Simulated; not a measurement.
## Band-structure calculation, with input and output: La$_{3}$Pt$_{4}$

The run: band-structure calculation of La$_{3}$Pt$_{4}$ (14 atoms in the cell). Method and program: DFT LDA, scalar-relativistic, plane waves, PAW, no spin polarisation.

The structure derives from a Materials Project entry. Figures and captions count atoms from 1; the log counts them from 0 in places.

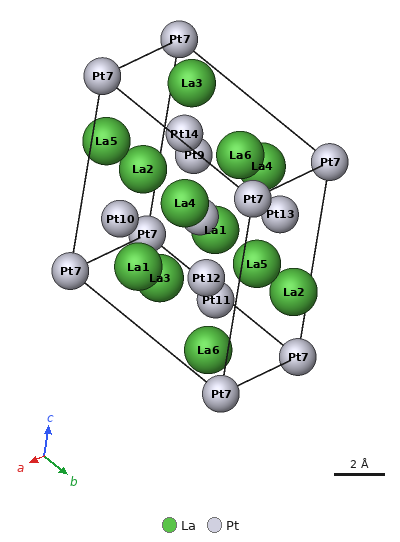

Fig. 1: The structure as given in the input (spheres-only view of the cell of the calculation, seen slightly off an axis; atoms are numbered from 1 in the order of the input). An atom can appear more than once, as a periodic image.

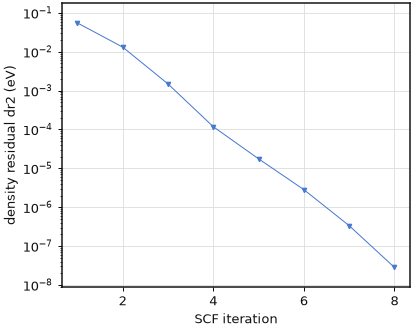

Fig. 2: Convergence of the self-consistent field: density residual dr2 against the SCF iteration. The residual falls at every step.

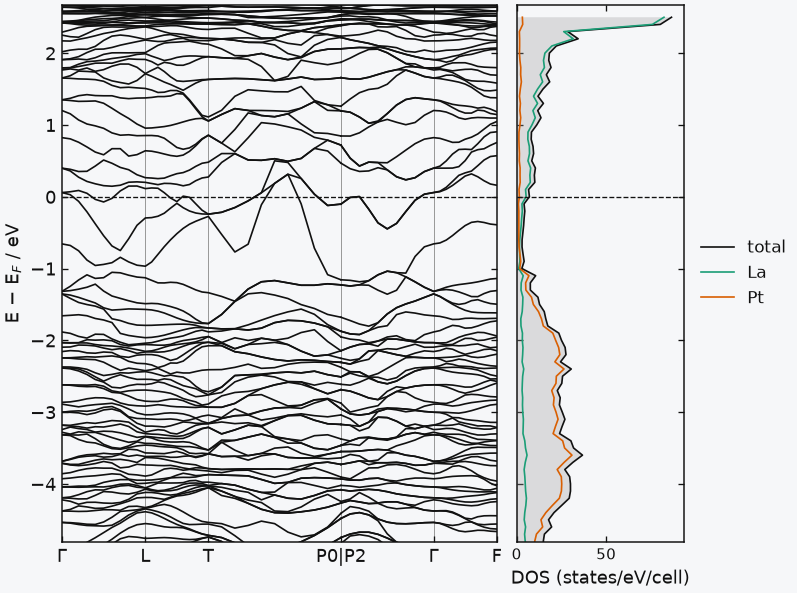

Fig. 3: Band structure along Γ–L–T–P0|P2–Γ–F and density of states (projected on Löwdin-orthogonalised atomic shells), with energies from the Fermi level. Bands cross the Fermi level: a metal at this level of theory.

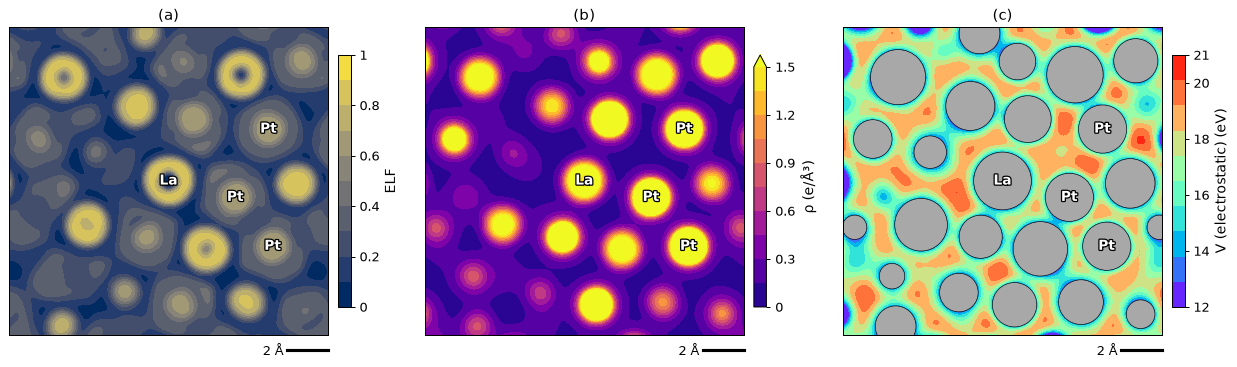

Fig. 4: (a) electron localisation function; (b) valence electron density; (c) electrostatic potential (local pseudopotential plus Hartree) felt by an electron on the (111) plane of the conventional cell. Grey discs, where drawn, cover atomic cores. Pt–Pt (2.98 Å): ρ at the midpoint is about 0.28 e/Å³; the ELF is about 0.25 at the midpoint (no localised pair between them). Away from the nuclei the density in this plane falls to 0.08 e/Å³ at its lowest. The strong features right at La and Pt lie inside the PAW spheres (semicore, d or f shells) and say nothing about bonding. Outside the cores the potential energy rises away from the atoms and is highest about 1.9 Å from the nearest atoms; outside the discs it spans about 8 eV, and its zero is arbitrary. The fields are those of the smooth PAW valence density.

The input and output of the run follow.

**The input**
```yaml
crystal:
  lattice:
    - [6.8107012107, 3.9321601774, 1.9059106928]
    - [-6.8107012107, 3.9321601774, 1.9059106928]
    - [0.0, -7.8643203548, 1.9059106929]
  atoms:
    - { symbol: La, position: [0.0315361501, 0.4071519278, 0.2849282897] }
    - { symbol: La, position: [0.2849282897, 0.0315361501, 0.4071519278] }
    - { symbol: La, position: [0.4071519278, 0.2849282897, 0.0315361501] }
    - { symbol: La, position: [0.9684638499, 0.5928480722, 0.7150717103] }
    - { symbol: La, position: [0.7150717103, 0.9684638499, 0.5928480722] }
    - { symbol: La, position: [0.5928480722, 0.7150717103, 0.9684638499] }
    - { symbol: Pt, position: [0.0, 0.0, 0.0] }
    - { symbol: Pt, position: [0.5, 0.5, 0.5] }
    - { symbol: Pt, position: [0.0558670974, 0.2197423896, 0.5548217246] }
    - { symbol: Pt, position: [0.5548217246, 0.0558670974, 0.2197423896] }
    - { symbol: Pt, position: [0.2197423896, 0.5548217246, 0.0558670974] }
    - { symbol: Pt, position: [0.9441329026, 0.7802576104, 0.4451782754] }
    - { symbol: Pt, position: [0.4451782754, 0.9441329026, 0.7802576104] }
    - { symbol: Pt, position: [0.7802576104, 0.4451782754, 0.9441329026] }
basis:
  ecutwfc: 420
kpoints:
  mp_grid: { grid: [9, 9, 9] }
  band_path:
    path:
      - [[0.0, 0.0, 0.0], [0.5, 0.0, 0.0], [0.5, -0.5, 0.5], [0.20582205, -0.79417795, 0.20582205]]
      - [[0.20582205, 0.20582205, 0.20582205], [0.0, 0.0, 0.0], [0.5, -0.5, 0.0]]
    npoints: 10
hamiltonian:
  xc: lda
scf:
  occupations: { method: gaussian, width: 0.1 }
  n_extra_bands: 35
output:
  forces: true
  stress: true
  eigenvalues: true
  populations: true
  dos: { projected: true, de: 0.02, nscf_kmesh: { grid: [14, 14, 14] } }
  bader: false
  write_density: true
  write_potential: true
  elf: true
  volumetric_format: npy
```

Run as:
```bash
dft run input.yaml --threads 8 --pin off --max-ram 22528MiB --backend cpu --events-out ev --progress --plain --runs-dir out
```

**Output**
```
La: projections on atomic orbitals take those of the free atom [Kr 4d10] 4f0 5s2 5p6 5d1 6s2, of charge +0.00 (hamiltonian.pseudopotentials.projection_atoms); the dataset's partial waves leave at most 1.9e-5 of an orbital's norm unspanned inside its sphere
scf.n_extra_bands = 35 over 105 filled bands (N_el = 210.0): the run solves 140 bands
Engine: dft, aarch64-unknown-linux-gnu
Pseudopotentials: kind: paw
Pseudopotential: La, paw, valence charge 11, recommended cutoff 420 eV (normal), La.paw
Pseudopotential: Pt, paw, valence charge 18, recommended cutoff 420 eV (normal), Pt.paw
Functional definition: SPW92
  exchange = slater_x
  correlation = pw_c
Crystal: 14 atoms, lattice volume = 306.251 Å³
Basis set: ecut = 420 eV, 6007 PW (Γ)
Bands: 140, of which v1, the nominal top of the filled ones, is band 105 counted from 1 (104 counted from 0)
Symmetry: 6 space group operations
Space group: R-3 (ITA 148), of the structure as read, at distance tolerance 6.7e-5 Å
k-points: 125 of 729
Non-local potential: La, projectors of the file, l = 0: 3, l = 1: 2, l = 2: 2, l = 3: 3
Non-local potential: Pt, projectors of the file, l = 0: 3, l = 1: 2, l = 2: 2, l = 3: 1
PAW form: soft (Blöchl's): semilocal exchange-correlation on the pseudo side does not see the compensation charge
PAW frozen core: La, regenerated for the run's functional, and the local potential with it (the file was generated under x = pbe(κ = 0.804, μ = 0.2195149727645171), c = pbe(β = 0.06672455060314922))
PAW frozen core: Pt, regenerated for the run's functional, and the local potential with it (the file was generated under x = pbe(κ = 0.804, μ = 0.2195149727645171), c = pbe(β = 0.06672455060314922))
PAW one-centre angular grid: La, 590 points (default); XC on 64 Gauss nodes
PAW one-centre angular grid: Pt, 590 points (default); XC on 64 Gauss nodes
Initial density: superposition of atomic densities (neutral atoms: chi_scale 0, normalization atom), corrected by the library's trained network
Initial wavefunctions: pseudopotential atomic-orbital guess
Functional: x = slater, c = lda
SCF iter   1: F=—  HF=-134431.867186 eV  |F-HF|=—  |Δ(HF+E_count)|=         —  Δρ=6.08e-3  dr2=5.53e-2  ethr=1.77e-3  ⟨swp⟩=6.2  Hψ=77113  notcnv=0
preconditioner: auto → Kerker (q_TF=auto, 2.562 Å⁻¹)  [metal: Δε(μ)=0.001 eV  Ē_g=8.574 eV  σ=0.100 eV  W_gap=0.01  n_scr=84 (ndim 8)  ℏωp=24.6 eV  f_vac=0.000  D(μ)=6.49/eV (n_scr^D=42)]
SCF iter   2: F=—  HF=-134431.856855 eV  |F-HF|=—  |Δ(HF+E_count)|=   1.03e-2  Δρ=3.18e-3  dr2=1.32e-2  ethr=2.64e-5  ⟨swp⟩=3.0  Hψ=32702  notcnv=0  defer=3292
SCF iter   3: F=—  HF=-134431.854427 eV  |F-HF|=—  |Δ(HF+E_count)|=   2.43e-3  Δρ=8.76e-4  dr2=1.49e-3  ethr=6.30e-6  ⟨swp⟩=2.6  Hψ=27269  notcnv=0  defer=3292
SCF iter   4: F=—  HF=-134431.854239 eV  |F-HF|=—  |Δ(HF+E_count)|=   1.87e-4  Δρ=1.91e-4  dr2=1.18e-4  ethr=7.09e-7  ⟨swp⟩=2.0  Hψ=23621  notcnv=0  defer=3292
SCF iter   5: F=—  HF=-134431.854241 eV  |F-HF|=—  |Δ(HF+E_count)|=   1.34e-6  Δρ=6.04e-5  dr2=1.76e-5  ethr=5.60e-8  ⟨swp⟩=2.0  Hψ=26168  notcnv=0  defer=3292
SCF iter   6: F=—  HF=-134431.854787 eV  |F-HF|=—  |Δ(HF+E_count)|=   5.46e-4  Δρ=2.02e-5  dr2=2.83e-6  ethr=8.38e-9  ⟨swp⟩=2.0  Hψ=27905  notcnv=0  defer=3292
SCF iter   7: F=—  HF=-134431.854787 eV  |F-HF|=—  |Δ(HF+E_count)|=   2.79e-7  Δρ=5.79e-6  dr2=3.35e-7  ethr=1.35e-9  ⟨swp⟩=2.0  Hψ=22412  notcnv=0  defer=3293
SCF iter   8: F=-134431.854787 eV  HF=-134431.854787 eV  |F-HF|=2.19e-8  |Δ(HF+E_count)|=   5.65e-8  Δρ=2.20e-6  dr2=2.82e-8  ethr=4.76e-11  ⟨swp⟩=16.9  Hψ=147378  notcnv=0
SCF 1 converged in 8 iterations: F = -134431.854787 eV  dr2 = 2.82e-8
  greatest PAW one-centre occupation: 1.000 electrons in one spin orbital (limit 2), on the Pt atom at site 6 (counted from 0), in its partial waves of l = 0
NSCF: frozen V_eff on 52 k-points
NSCF: frozen V_eff on 464 k-points
SCF converged after 8 iterations
Free energy (F): -134431.854787 eV
Harris-Foulkes:  -134431.854787 eV  (|F-HF|=2.19e-8)
Internal energy: -134431.822376 eV  (E = F + TS)
E sigma→0 (E₀):  -134431.838581 eV
Entropy (-TS):   -0.032411 eV (-2.315 meV/atom)
Fermi energy:    16.973959 eV
--- Per-component energies (eV) ---
  E_band       = -1799.288460
  E_kinetic    = 6304.843648
  E_local      = -18381.427085  (includes V_loc(G=0)·N_el)
  E_nonlocal   = 2262.787214
  E_hartree    = 7065.361989
  E_xc         = -2928.097858
  E_vxc        = -3325.486509  (∫ρ·V_xc dr)
  E_paw        = -104899.739879  (= ΣΔE_a)
  E_vpaw       = -2790.741770  (= ΣTr[D̂ρ^β])
  E_aug_tail   = 0.001396  (compensation charges beyond the density's cutoff)
  E_ewald      = -23861.199055
  E_core_change = 5.647254  (= ΣΔE_core)
  E_smearing   = -0.032411  (= −TS)
  E_closure    = -0.000000  (closes the sum)
  Σ components = -134431.854787   (vs F -134431.854787, Δ=0.00e0)
--- Forces (eV/Å), atoms counted from 1 ---
  atom   1  La     0.00189971     0.00263757     0.00022405
  atom   2  La    -0.00323406     0.00032641     0.00022405
  atom   3  La     0.00133435    -0.00296398     0.00022405
  atom   4  La    -0.00189971    -0.00263757    -0.00022405
  atom   5  La     0.00323406    -0.00032641    -0.00022405
  atom   6  La    -0.00133435     0.00296398    -0.00022405
  atom   7  Pt     0.00000000     0.00000000     0.00000000
  atom   8  Pt     0.00000000     0.00000000    -0.00000000
  atom   9  Pt     0.00028117     0.00025238    -0.00067429
  atom  10  Pt    -0.00035915     0.00011731    -0.00067429
  atom  11  Pt     0.00007799    -0.00036969    -0.00067429
  atom  12  Pt    -0.00028117    -0.00025238     0.00067429
  atom  13  Pt     0.00035915    -0.00011731     0.00067429
  atom  14  Pt    -0.00007799     0.00036969     0.00067429
  max |Σ_I F_I| component: 1.01e-17 eV/Å
--- Stress (GPa, compression-positive) ---
       -0.002094      -0.000000       0.000000
        0.000000      -0.002094       0.000000
        0.000000       0.000000       0.002903
  P = ⅓ Tr σ = -0.0004 GPa (-0.004 kbar)
--- Band table (eV; the first three rows and the last of 125) ---
  k-point 0: bands = ["-81.6513", "-81.4612", "-81.2852", "-81.2824", "-81.2824", "-81.2819", "-81.2792", "-81.2792", "-35.8297", "-35.7956", "-35.7956", "-35.5871", "-35.5871", "-35.5848", "-35.4967", "-35.4967", "-35.4905", "-35.4804", "-35.4804", "-35.4706", "-35.4272", "-35.4272", "-35.4213", "-35.4077", "-35.4077", "-35.3933", "-35.3746", "-35.3729", "-35.3729", "-35.3540", "-35.3401", "-35.3401", "-15.2881", "-15.1768", "-15.1768", "-15.1525", "-15.1525", "-15.1086", "0.3282", "0.4978", "0.4978", "0.6637", "0.6864", "0.7055", "0.7055", "0.9242", "0.9242", "0.9400", "0.9400", "1.0888", "1.1371", "1.1371", "1.1785", "1.2955", "1.3600", "1.3600", "10.3608", "11.5537", "11.9625", "12.0579", "12.0579", "12.4369", "12.4369", "12.5958", "12.5958", "12.7521", "12.7796", "12.7796", "12.9305", "12.9305", "13.0451", "13.1146", "13.2606", "13.2606", "13.2883", "13.2883", "13.6575", "13.6575", "13.6934", "13.7296", "13.7924", "13.7924", "13.9716", "13.9716", "14.0845", "14.1097", "14.3540", "14.3540", "14.5881", "14.5881", "14.6028", "14.7289", "14.7289", "14.8172", "14.8779", "14.9406", "14.9406", "15.0901", "15.3145", "15.6197", "15.6197", "15.6547", "15.6547", "16.3165", "17.0317", "17.0317", "17.3717", "17.3717", "17.7974", "18.1747", "18.3243", "18.3243", "18.6270", "18.6270", "18.7391", "18.7678", "18.7678", "18.8832", "18.8832", "18.9932", "19.1450", "19.2249", "19.2659", "19.3950", "19.3950", "19.3962", "19.4064", "19.4137", "19.4137", "19.5256", "19.5256", "19.5461", "19.5563", "19.5563", "19.6135", "19.6135", "19.6373", "19.6373", "19.6533", "19.6828"]
  k-point 1: bands = ["-81.6513", "-81.4612", "-81.2851", "-81.2826", "-81.2825", "-81.2818", "-81.2792", "-81.2792", "-35.8258", "-35.7956", "-35.7956", "-35.5888", "-35.5871", "-35.5871", "-35.4966", "-35.4966", "-35.4908", "-35.4803", "-35.4802", "-35.4708", "-35.4277", "-35.4273", "-35.4217", "-35.4073", "-35.4066", "-35.3929", "-35.3753", "-35.3733", "-35.3731", "-35.3534", "-35.3403", "-35.3400", "-15.2826", "-15.1820", "-15.1780", "-15.1521", "-15.1470", "-15.1111", "0.3380", "0.4543", "0.4699", "0.6106", "0.7223", "0.7274", "0.7802", "0.8611", "0.8781", "0.9804", "0.9998", "1.0562", "1.1214", "1.1398", "1.1976", "1.2719", "1.3547", "1.3598", "10.4929", "11.6370", "11.9872", "12.0561", "12.1159", "12.4039", "12.4220", "12.5892", "12.6762", "12.6853", "12.7625", "12.8321", "12.9273", "12.9434", "13.0714", "13.1682", "13.2293", "13.2499", "13.3499", "13.3637", "13.5816", "13.6561", "13.7079", "13.7348", "13.7649", "13.8165", "13.9578", "13.9872", "14.0495", "14.1397", "14.3319", "14.3505", "14.5380", "14.5676", "14.5872", "14.7126", "14.7402", "14.8187", "14.9099", "14.9400", "14.9487", "15.0184", "15.3292", "15.4919", "15.5640", "15.6911", "15.8321", "16.1963", "16.8809", "17.0599", "17.2281", "17.3202", "17.7193", "18.0270", "18.3011", "18.3873", "18.6142", "18.7323", "18.7378", "18.7932", "18.8307", "18.8910", "18.9337", "19.0279", "19.1727", "19.2024", "19.3351", "19.3686", "19.3866", "19.4041", "19.4159", "19.4320", "19.4333", "19.5213", "19.5279", "19.5507", "19.5539", "19.5685", "19.5994", "19.6116", "19.6285", "19.6384", "19.6587", "19.6764"]
  k-point 2: bands = ["-81.6513", "-81.4612", "-81.2849", "-81.2828", "-81.2828", "-81.2815", "-81.2793", "-81.2790", "-35.8154", "-35.7955", "-35.7955", "-35.5996", "-35.5872", "-35.5872", "-35.4965", "-35.4963", "-35.4917", "-35.4799", "-35.4794", "-35.4716", "-35.4288", "-35.4278", "-35.4225", "-35.4065", "-35.4039", "-35.3919", "-35.3771", "-35.3745", "-35.3733", "-35.3518", "-35.3410", "-35.3398", "-15.2674", "-15.1909", "-15.1816", "-15.1510", "-15.1374", "-15.1182", "0.3519", "0.4013", "0.4273", "0.5792", "0.7060", "0.7356", "0.8042", "0.8632", "0.9200", "0.9872", "1.0271", "1.0431", "1.0982", "1.1012", "1.1757", "1.2805", "1.3460", "1.3587", "10.8586", "11.8571", "12.0522", "12.0943", "12.2553", "12.3877", "12.4191", "12.6096", "12.6311", "12.7128", "12.8395", "12.8911", "12.9307", "12.9739", "13.0914", "13.1966", "13.2708", "13.3104", "13.3626", "13.3924", "13.5380", "13.5584", "13.6782", "13.7009", "13.7667", "13.8228", "13.9821", "14.0183", "14.0818", "14.1750", "14.3215", "14.3733", "14.3883", "14.4361", "14.4975", "14.6926", "14.7417", "14.8008", "14.8855", "14.9066", "14.9777", "15.0693", "15.2630", "15.4346", "15.4732", "15.7392", "15.8058", "16.0231", "16.5211", "16.9112", "17.1407", "17.4461", "17.5689", "17.9497", "18.3012", "18.3782", "18.5976", "18.6767", "18.7249", "18.8380", "18.8677", "18.9323", "19.0283", "19.1060", "19.2304", "19.3186", "19.3540", "19.3662", "19.3828", "19.4020", "19.4228", "19.4497", "19.4818", "19.5259", "19.5329", "19.5525", "19.5569", "19.5581", "19.5861", "19.6013", "19.6281", "19.6449", "19.6677", "19.6723"]
  k-point 124: bands = ["-81.6512", "-81.4612", "-81.2843", "-81.2842", "-81.2817", "-81.2810", "-81.2809", "-81.2783", "-35.7953", "-35.7953", "-35.7922", "-35.6233", "-35.5874", "-35.5874", "-35.4972", "-35.4936", "-35.4934", "-35.4818", "-35.4753", "-35.4751", "-35.4313", "-35.4224", "-35.4218", "-35.4125", "-35.3976", "-35.3970", "-35.3753", "-35.3748", "-35.3714", "-35.3491", "-35.3486", "-35.3364", "-15.2091", "-15.2061", "-15.2047", "-15.1483", "-15.1469", "-15.1198", "0.3910", "0.4498", "0.4754", "0.4970", "0.5190", "0.6448", "0.8483", "0.8544", "0.8641", "0.9883", "1.0038", "1.0259", "1.1151", "1.1228", "1.1373", "1.3108", "1.3665", "1.3741", "12.1353", "12.1669", "12.2047", "12.2569", "12.2755", "12.3964", "12.4604", "12.8453", "12.8729", "12.9215", "12.9520", "12.9645", "12.9929", "13.0865", "13.0872", "13.1225", "13.1694", "13.2324", "13.3340", "13.3991", "13.4204", "13.5459", "13.5605", "13.6661", "13.7348", "13.7971", "13.8559", "13.8611", "13.9035", "14.0174", "14.0853", "14.1303", "14.2340", "14.2875", "14.3077", "14.5557", "14.8587", "14.9147", "14.9184", "14.9708", "14.9999", "15.0708", "15.0904", "15.2218", "15.2536", "15.2955", "15.6297", "16.5569", "16.7240", "16.8104", "17.3455", "17.4622", "17.6329", "17.8555", "18.0343", "18.1337", "18.1998", "18.5832", "18.6128", "18.8996", "18.9207", "19.0771", "19.1657", "19.1773", "19.1879", "19.3133", "19.3752", "19.3857", "19.3907", "19.4024", "19.4562", "19.4600", "19.5076", "19.5114", "19.5342", "19.5513", "19.5522", "19.5622", "19.6169", "19.6304", "19.6313", "19.6405", "19.6483", "19.6947"]
--- Löwdin populations: 14 sites ---
  site symbol       q [e]
     0     La     11.0855
     1     La     11.0855
     2     La     11.0855
     3     La     11.0855
     4     La     11.0855
     5     La     11.0855
     6     Pt     17.7964
     7     Pt     17.8601
     8     Pt     17.8799
     9     Pt     17.8799
    10     Pt     17.8799
    11     Pt     17.8799
    12     Pt     17.8799
    13     Pt     17.8799
  spilling = 0.002623 (of n_electrons = 210.000000)
```

**Results in brief**

| quantity | value |
| --- | --- |
| outcome | converged |
| space group (tolerance 0.01 Å) | R-3 (148) |
| electrons treated | 210 |
| free energy | −134431.8548 eV |
| Fermi energy | 16.974 eV |
| gap on the k-point mesh | none (metallic) |
| pressure | 0.00 GPa |
| largest force (length of the vector) | 0.003 eV/Å |
| hardware | 8 threads of Arm Neoverse V1, 24 GiB of memory available, shared host |
| wall time | 5.3 min (CPU time 42 min) |
| peak memory | 9.9 GiB |

Spin–orbit coupling is left out, which matters for Pt.
